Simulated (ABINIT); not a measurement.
# CsI (Pm-3m): G0W0 with ABINIT, start to end, part 2 of 2

Aim: the G0W0 gap of CsI (Pm-3m) on PBE, step by step.

ABINIT 10.8.3; PBE and many-body steps on it, plane waves. Known limits of the many-body steps: not at the basis limit; no spin-orbit coupling.

So far. Step 3 (Empty states on the mesh, 4×4×4 mesh, 281 bands): On this mesh the gap is 3.883 eV. Step 4 (Screening, 4×4×4 mesh, 257 bands, screening to 163.3 eV): Local fields lower ε∞ by 18 %.

### Step 5. Self-energy, 4×4×4 mesh, 257 bands, screening to 163.3 eV

The self-energy is evaluated for the states that the input lists, and the levels follow from it, in one-shot runs by the linearised quasiparticle equation.

This step: G0W0 on PBE, plane waves, norm-conserving pseudopotentials.

File run.abi:

```
acell 3*1.0 Angstrom
rprim 
  4.566700000000 0.000000000000 0.000000000000
  0.000000000000 4.566700000000 0.000000000000
  0.000000000000 0.000000000000 4.566700000000
ntypat 2
znucl 55 53
natom 2
typat 1 2
xred 
  0.000000000000 0.000000000000 0.000000000000
  0.500000000000 0.500000000000 0.500000000000
pp_dirpath "pseudos"
pseudos "Cs.upf, I.upf"
ecut 31
ngkpt 4 4 4
nshiftk 1
shiftk 0 0 0
kptopt 1
chksymbreak 0
istwfk *1
occopt 1
irdwfk 1
optdriver 4
nband 257
gwcalctyp 0
ecutsigx 31
symsigma 1
nkptgw 2
kptgw 
  0.5000000000 0.5000000000 0.0000000000
  0.0000000000 0.0000000000 0.0000000000
bdgw 
  6 10
  6 11
ecuteps 6
irdscr 1
ppmodel 1
indata_prefix "in"
outdata_prefix "out"
tmpdata_prefix "tmp"
```

The run is started by

```
$ OMP_NUM_THREADS=1 mpirun -n 4 abinit run.abi > log
```

Numbers of over 12 decimals in the logs are rounded to 6 here.

The program printed:

```text
.Version 10.8.3 of ABINIT. v10.8.2 released Aug 2026.

 Symmetries : space group Pm -3 m (#221); Bravais cP (primitive cubic)
[... echo of the input left out ...]
== DATASET  1 ==================================================================
-   mpi_nproc: 4, omp_nthreads: 1 (-1 if OMP is not activated)

--- !DatasetInfo
iteration_state: {dtset: 1, }
dimensions: {natom: 2, nkpt: 10, mband: 257, nsppol: 1, nspinor: 1, nspden: 1, mpw: 5400, }
cutoff_energies: {ecut:  31.0, pawecutdg:  -1.0, }
electrons: {nelect:   1.60000000E+01, charge:   0.00000000E+00, occopt:   1.00000000E+00, tsmear:   1.00000000E-02, }

 SIGMA: Calculation of the GW corrections

 Based on a program developped by R.W. Godby, V. Olevano, G. Onida, and L. Reining.
 Incorporated in ABINIT by V. Olevano, G.-M. Rignanese, and M. Torrent.
.Using double precision arithmetic ; gwpc =  8

[... cell and pseudopotentials left out ...]
--------------------------------------------------------------------------------

 ==== K-mesh for the wavefunctions ====
 Number of points in the irreducible wedge :    10
[... list of points left out ...]
 Together with 48 symmetry operations and time-reversal symmetry
 yields    64 points in the full Brillouin Zone.

 ==== Q-mesh for screening function ====
 Number of points in the irreducible wedge :    10
[... list of points left out ...]
 Together with 48 symmetry operations and time-reversal symmetry
 yields    64 points in the full Brillouin Zone.

 vcoul_init : cutoff-mode = AUXILIARY_FUNCTION
 q-points for optical limit:   1
     1)      0.000010    0.000020    0.000030
 setmesh: FFT mesh size selected  =    45x   45x   45
          total number of points  =        91125

 Number of electrons calculated from density =   16.0000; Expected =   16.0000
 average of density, n =  0.024895
 r_s =    2.1245
 omega_plasma =   15.2200 [eV]

 === KS Band Gaps ===
  >>>> For spin  1
   Minimum direct gap =   3.9685 [eV], located at k-point      :   0.0000  0.0000  0.0000
   Fundamental gap    =   3.8826 [eV], Top of valence bands at :   0.5000  0.5000  0.0000
                                       Bottom of conduction at :   0.0000  0.0000  0.0000
 SIGMA fundamental parameters:
 PLASMON POLE MODEL  1
 number of plane-waves for SigmaX                 5257
 number of plane-waves for SigmaC and W            461
 number of plane-waves for wavefunctions          5257
 number of bands                                   257
 number of independent spin polarizations            1
 number of spinorial components                      1
 number of k-points in IBZ                          10
 number of q-points in IBZ                          10
 number of symmetry operations                      48
 number of k-points in BZ                           64
 number of q-points in BZ                           64
 number of frequencies for dSigma/dE                 9
 frequency step for dSigma/dE [eV]                0.25
 number of omega for Sigma on real axis              0
 max omega for Sigma on real axis  [eV]           0.00
 zcut for avoiding poles [eV]                     0.10

 EPSILON^-1 parameters (SCR file):
 dimension of the eps^-1 matrix on file            461
 dimension of the eps^-1 matrix used               461
 number of plane-waves for wavefunctions          5257
 number of bands                                   257
 number of q-points in IBZ                          10
 number of frequencies                               2
 number of real frequencies                          1
 number of imag frequencies                          1

 matrix elements of self-energy operator (all in [eV])

 Perturbative Calculation

--- !SelfEnergy_ee
iteration_state: {dtset: 1, }
kpoint     : [   0.500,    0.500,    0.000, ]
spin       : 1
KS_gap     :    4.255
QP_gap     :    6.091
Delta_QP_KS:    1.836
data: !SigmaeeData |
     Band     E0 <VxcDFT>   SigX SigC(E0)      Z dSigC/dE  Sig(E)    E-E0       E
        6   0.521 -10.693 -14.016   1.448   0.796  -0.256 -12.185  -1.492  -0.972
        7   0.521 -10.693 -14.016   1.448   0.796  -0.256 -12.185  -1.492  -0.972
        8   1.377 -11.175 -14.175   1.273   0.800  -0.250 -12.557  -1.382  -0.006
        9   5.632  -6.875  -3.183  -3.153   0.841  -0.189  -6.421   0.454   6.085
       10   6.310  -7.494  -3.617  -3.195   0.838  -0.193  -6.923   0.572   6.882

--- !SelfEnergy_ee
iteration_state: {dtset: 1, }
kpoint     : [   0.000,    0.000,    0.000, ]
spin       : 1
KS_gap     :    3.968
QP_gap     :    5.782
Delta_QP_KS:    1.813
data: !SigmaeeData |
     Band     E0 <VxcDFT>   SigX SigC(E0)      Z dSigC/dE  Sig(E)    E-E0       E
        6   1.291 -11.162 -14.184   1.281   0.801  -0.249 -12.556  -1.394  -0.103
        7   1.291 -11.162 -14.184   1.281   0.801  -0.249 -12.556  -1.394  -0.103
        8   1.291 -11.162 -14.184   1.281   0.801  -0.249 -12.556  -1.394  -0.103
        9   5.259  -6.867  -3.168  -3.202   0.844  -0.185  -6.448   0.419   5.678
       10   5.570  -6.929  -3.251  -3.109   0.840  -0.191  -6.451   0.478   6.048
       11   5.570  -6.929  -3.251  -3.109   0.840  -0.191  -6.451   0.478   6.048

== END DATASET(S) ==============================================================
================================================================================

 -outvars: echo values of variables after computation  --------
           etotal      0.0000000000E+00
            nband         257
             nkpt          10
          spgroup         221
 [... the other variables as echoed above ...]

 Calculation completed.
```

Run time: 99 s. Hardware: 4 MPI ranks of Arm Neoverse V1, shared host; peak memory 2.4 GiB; 6.6 min of CPU time.

This step gave:

* G0W0 gap on the points computed: 5.684 eV
* starting gap on the mesh: 3.883 eV
* k of the valence top: 0.5, 0.5, 0
* k of the conduction bottom: 0, 0, 0
* Z at the valence top: 0.8
* Z at the conduction bottom: 0.844
* least direct G0W0 gap on the computed points: 5.781 eV

The gap on the mesh goes from 3.88 eV to 5.68 eV, a correction of +1.80 eV.

Limits: finite bands, cutoff and mesh; no spin-orbit coupling. v1 is the top filled band, c1 the lowest empty one. Levels before and after the correction, in eV, zero at the valence-band top of each column:

|  | conduction bottom | valence top |
| --- | --- | --- |
| Kohn-Sham | 3.88 | 0.00 |
| G0W0 | 5.68 | 0.00 |

|  | level | energy (eV) |
| --- | --- | --- |
| Kohn-Sham | (0.5 0.5 0) v3-v2 | -0.856 |
| Kohn-Sham | (0.5 0.5 0) v1 | 0.000 |
| Kohn-Sham | (0.5 0.5 0) c1 | 4.255 |
| Kohn-Sham | (0.5 0.5 0) c2 | 4.933 |
| Kohn-Sham | Γ v3-v1 | -0.086 |
| Kohn-Sham | Γ c1 | 3.883 |
| Kohn-Sham | Γ c2-c3 | 4.194 |
| G0W0 | (0.5 0.5 0) v3-v2 | -0.966 |
| G0W0 | (0.5 0.5 0) v1 | 0.000 |
| G0W0 | (0.5 0.5 0) c1 | 6.091 |
| G0W0 | (0.5 0.5 0) c2 | 6.888 |
| G0W0 | Γ v3-v1 | -0.097 |
| G0W0 | Γ c1 | 5.684 |
| G0W0 | Γ c2-c3 | 6.054 |

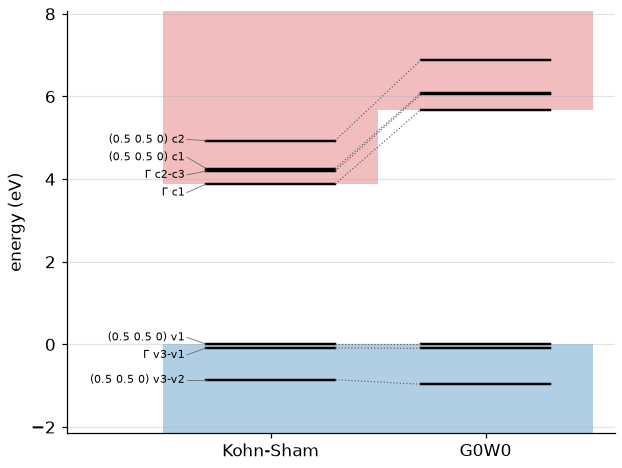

Levels before and after the correction. Shaded: valence and conduction bands.

### Step 6. Where the time went

Times are wall times on 4 MPI ranks of Arm Neoverse V1, shared host, good to a factor of about two.

| step | time | share | memory (GiB) |
| --- | --- | --- | --- |
| ground state | 11 s | 2 % | 0.32 |
| empty states on the mesh | 4 min | 50 % | 0.57 |
| screening | 2.2 min | 27 % | 2.1 |
| self-energy | 99 s | 21 % | 2.4 |

### Step 7. Summary of results

```yaml
pbe_gap: 3.88 eV, indirect
g0w0_gap_on_the_mesh: 5.68 eV
gw_settings: 4×4×4 mesh, 257 bands, screening to 163.3 eV, Godby-Needs plasmon pole
known_limits: not at the basis limit; no spin-orbit coupling
```

What this shows: G0W0 moves the gap on the mesh from 3.88 eV to 5.68 eV (+1.80 eV), with Z of 0.80 and 0.84 at the edges. Local fields lower the RPA ε∞ on this mesh from 3.80 to 3.12. Only 2 of the mesh's irreducible points were corrected, so a valley elsewhere could overtake. The dearest step here is «empty states on the mesh». Bands and cutoff are finite, so the gap is not at the basis limit. The miss can reach some tenths of an eV and take either sign; the mesh is an error of its own. In the G0W0 run levels were corrected at 2 k points alone, so a gap called «on the mesh» is the least over those, and an edge elsewhere would be missed. The many-body steps are scalar-relativistic: spin-orbit coupling is not in them.

[Paths, hosts, dates, memory and timing lines, banners, echoed tables and standing remarks are left out of the program output.]

[Logs are printed without paths, hosts, clocks, repeated set-up lines and the standing remarks that a program may print on its own settings, such as how far it seeks lower states.]

[Runs of the session that timed out or met a known fault of the program may be left out.]

[Hosts, paths, dates, database ids (printed as entryN), source tags and the programs' standing remarks are cut or masked in the printed files.]

[G0W0 gaps are taken among the corrected bands and points alone; a level outside them can change the order at an edge.]

[Where the unnamed code stands beside ABINIT at settings called matched, ABINIT's density can come from a denser mesh and the files from another edition; pairs whose starting gaps differed by over 0.03 eV were left out, so agreement reads better than it is.]
